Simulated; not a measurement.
# MgTl (Pm-3m): band structure in Python

Does MgTl (Pm-3m) have a gap, and where are its band edges? The task is a band structure, for MgTl (Pm-3m).

Computed with the Python package of the program. Level of theory: DFT PBEsol, plane waves, PAW.

## 1. Starting point

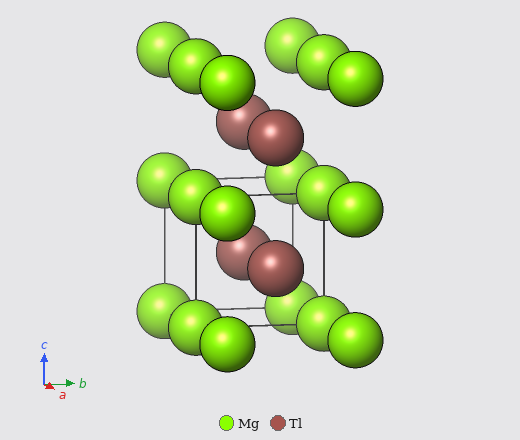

The structure that the script starts from, seen slightly off an axis (magnesium green, thallium brown). 2×1×2 cells are drawn. Atoms on cell faces are repeated.

No structure file is read: the coordinates are typed or built in the script.

## 2. The code

Input file run_bands.py:

```python
"""Bands of MgTl along a path through the zone."""

import sys

import dft
from ase import Atoms
import numpy as np


def main() -> None:
    atoms = Atoms(
        ["Mg", "Tl"],
        scaled_positions=[
            [0.0, 0.0, 0.0],
            [0.5, 0.5, 0.5],
        ],
        cell=[
            [3.628, 0.0, 0.0],
            [0.0, 3.628, 0.0],
            [0.0, 0.0, 3.628],
        ],
        pbc=True,
    )
    structure = dft.Crystal.from_ase(atoms)

    # vertices of the path, as fractions of the reciprocal vectors
    path = [
        ("G", (0.0, 0.0, 0.0)),
        ("X", (0.0, 0.5, 0.0)),
        ("M", (0.5, 0.5, 0.0)),
        ("G", (0.0, 0.0, 0.0)),
        ("R", (0.5, 0.5, 0.5)),
        ("X", (0.0, 0.5, 0.0)),
    ]
    base = (
        structure.calculation()
        .kpoints(density=3.8)
        .occupations(dft.OccupationsMethod.COLD, width=0.15)
        .functional("PBEsol")
        .pseudopotentials("paw")
        .band_structure([point for _, point in path], intervals=6)
        .scf(extra_bands=6)
        .density()
        .band_table()
    )
    try:
        result = base.run(threads=1)
    except dft.NonConvergedError as error:
        sys.exit(f"no convergence: {error}")
    except dft.RefusalError as error:
        sys.exit(f"input refused: {error}")
    rep = result.report

    print("%-22s %14.5f eV" % ("F = E - TS", rep["free_energy_ev"]))
    print("%-22s %14.5f eV" % ("E", rep["internal_energy_ev"]))
    print("%-22s %14.5f eV" % ("Harris-Foulkes", rep["harris_foulkes_ev"]))
    print("%-22s %14.5f eV" % ("Fermi level", rep["fermi_energy_ev"]))

    rho = result.density()
    total = sum(ch.density_e_per_ang3 for ch in rho.channels[:2]) if len(rho.channels) < 3 else rho.channels[0].density_e_per_ang3
    print("grid", rho.dims, "electrons", round(float(total.mean() * rho.cell_volume_ang3), 4))
    profile = total.mean(axis=(0, 1))
    print("planar average along grid axis 2 (e/A^3):")
    print(np.array2string(profile[:: max(len(profile) // 16, 1)], precision=4))

    gap = None if "band_edges_ev" not in rep else rep["band_edges_ev"][1] - rep["band_edges_ev"][0]
    print("gap on the k mesh:", "withheld (metal, or smearing too wide to tell)" if gap is None else f"{gap:.3f} eV")
    print("lowest empty less highest filled band, by band count:", round(rep["gap_by_band_count_ev"], 3), "eV")

    bands = result.band_structure()
    fermi = bands.fermi_energy_ev
    print(f"zero of the bands: {fermi:.3f} eV, the Fermi level found on the SCF mesh")
    for spin, channel in enumerate(bands.channels):
        print("channel", spin, "- computed levels within 4 eV of the Fermi level")
        for i, (label, _) in enumerate(path):
            levels = channel.eigenvalues_ev[i * 6] - fermi
            print(f"  {label:3s}", " ".join(f"{e:7.3f}" for e in levels if abs(e) < 4))


if __name__ == "__main__":
    main()
```

## 3. The input behind the calls

The engine receives this input:

```yaml
crystal:
  lattice:
    - [3.628, 0.0, 0.0]
    - [0.0, 3.628, 0.0]
    - [0.0, 0.0, 3.628]
  atoms:
    - { symbol: Mg, position: [0.0, 0.0, 0.0] }
    - { symbol: Tl, position: [0.5, 0.5, 0.5] }
kpoints:
  mp_grid:
    kspacing: 0.2631578947368421
  band_path:
    path:
      - [0.0, 0.0, 0.0]
      - [0.0, 0.5, 0.0]
      - [0.5, 0.5, 0.0]
      - [0.0, 0.0, 0.0]
      - [0.5, 0.5, 0.5]
      - [0.0, 0.5, 0.0]
    npoints: 6
hamiltonian:
  xc: pbesol
  pseudopotentials:
    kind: paw
scf:
  n_extra_bands: 6
  occupations:
    method: cold
    width: 0.15
output:
  write_density: true
  eigenvalues: true
```

## 4. Running it

Launch:

```sh
python run_bands.py
```

What it wrote:

```text
DeckWarning: basis.ecutwfc = 420 eV, auto-derived from the records' recommended cutoffs: set by Mg (normal level)
F = E - TS               -13207.89077 eV
E                        -13207.89598 eV
Harris-Foulkes           -13207.89077 eV
Fermi level                   9.11307 eV
grid (25, 25, 25) electrons 23.0
planar average along grid axis 2 (e/A^3):
[1.045  0.9005 0.5814 0.3037 0.1746 0.1571 0.1883 0.2486 0.3405 0.4622
 0.6004 0.7296 0.8113 0.8113 0.7296 0.6004 0.4622 0.3405 0.2486 0.1883
 0.1571 0.1746 0.3037 0.5814 0.9005]
gap on the k mesh: withheld (metal, or smearing too wide to tell)
lowest empty less highest filled band, by band count: -6.893 eV
zero of the bands: 9.113 eV, the Fermi level found on the SCF mesh
channel 0 - computed levels within 4 eV of the Fermi level
  G     2.575   2.575   2.575   3.621
  X
  M    -2.453  -2.453  -0.104
  G     2.575   2.575   2.575   3.621
  R    -3.484  -0.145  -0.145  -0.145   2.218   2.218   2.218   2.331
  X
```

(Warnings from the package without file and line.)

Run time: 1.4 s. Hardware: 1 thread of Intel Xeon 6975P-C (Granite Rapids), shared host; peak memory 0.37 GiB.

Lines on the test bed's own set-up are left out of the output.

## 5. The run's own record

From the engine's report, whether the script printed it or not:

```csv
item,value
SCF cycles in all,6
k-points solved,20
plane waves,925
bands,18
valence electrons,23
free energy (eV),-13207.89077
Fermi level (eV),9.113
```

## 6. The bands that the run computed

The run's results hold a band table, bands.tsv.

bands.tsv at the labelled points (eV, zero at the Fermi level; the bands nearest the Fermi level):

| point | band 8 | band 9 | band 10 | band 11 | band 12 | band 13 | band 14 | band 15 |
| --- | --- | --- | --- | --- | --- | --- | --- | --- |
| Γ | -11.25 | -11.25 | -9.48 | 2.57 | 2.57 | 2.57 | 3.62 | 5.42 |
| X | -11.35 | -11.24 | -7.24 | -4.77 | 4.82 | 4.82 | 6.14 | 6.18 |
| M | -11.37 | -11.06 | -5.32 | -2.45 | -2.45 | -0.10 | 7.41 | 8.34 |
| Γ | -11.25 | -11.25 | -9.48 | 2.57 | 2.57 | 2.57 | 3.62 | 5.42 |
| R | -11.05 | -11.05 | -3.48 | -0.14 | -0.14 | -0.14 | 2.22 | 2.22 |
| X | -11.35 | -11.24 | -7.24 | -4.77 | 4.82 | 4.82 | 6.14 | 6.18 |

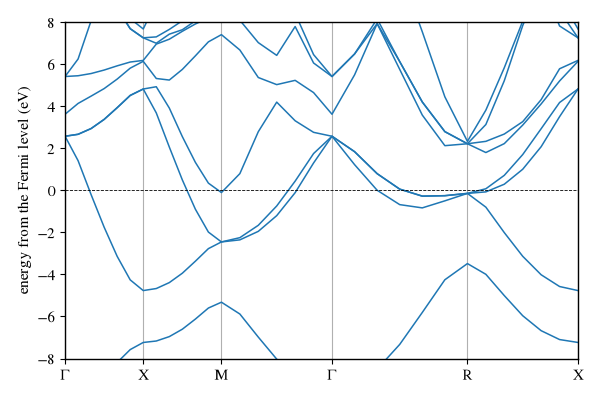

Bands along the path. Deeper bands lie below the window drawn.

## 7. Results

| quantity | value |
| --- | --- |
| free energy | -13207.8908 eV (-6603.9454 eV/atom) |
| bands on the path | cross the Fermi level |

**Reading.** The path shows bands through the Fermi level: a metal at this level of theory. Under cold or Methfessel-Paxton smearing the entropy term is a generalised one and can be negative. For a metal this k-point mesh is coarse: on a finer one energies can move by several to tens of meV an atom and pressures by half a GPa or more, differences at one mesh by less. The zero of the levels is a convention of the potentials, so an absolute Fermi energy is no work function. Densities and potentials on the grid are those of the valence electrons, and inside the cores they hang on the potentials used. Levels are Kohn-Sham eigenvalues on this mesh, without spin-orbit coupling.
